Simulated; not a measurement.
# The crystal structure of Li₃P

Li₃P, hexagonal, space group P6₃/mmc (No. 194), with a = 4.201 Å and c = 7.507 Å. The picture shows the structure after relaxing cell and atoms with PBEsol.

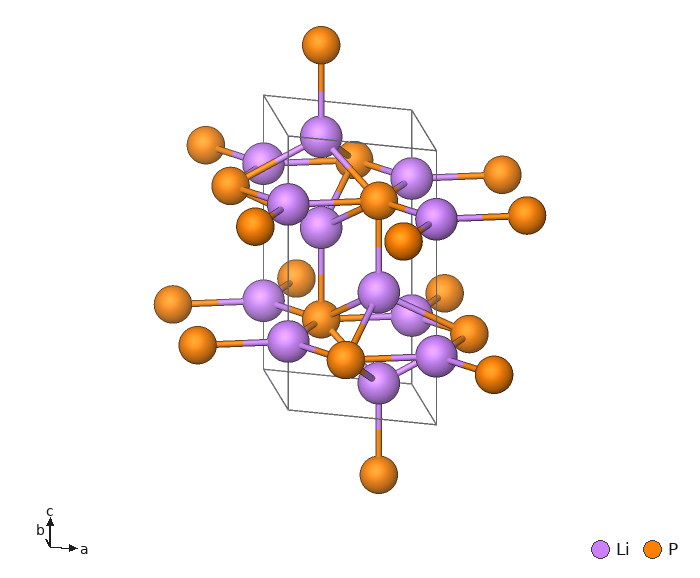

The frame is the conventional cell. Atoms beyond the cell are drawn where they complete the neighbours of those inside.

Of the 6 Li atoms in the cell, 4 have four P neighbours, one at 2.51 Å and three at 2.73 Å, at the corners of a distorted tetrahedron. The other 2 have three P neighbours, 2.43 Å away, in a flat triangle. Each P is bound to 11 Li. Taken together, the bonds run through the whole crystal in three dimensions.

The conventional cell holds 2 formula units in 114.7 Å³, which makes a density of 1.50 g/cm³.

The run (cell relaxation, PBEsol, Li3P, 8 atoms, k-mesh 5×5×3, cutoff 420 eV) took 1.8 s on 4 threads of Arm Neoverse V2, shared host.
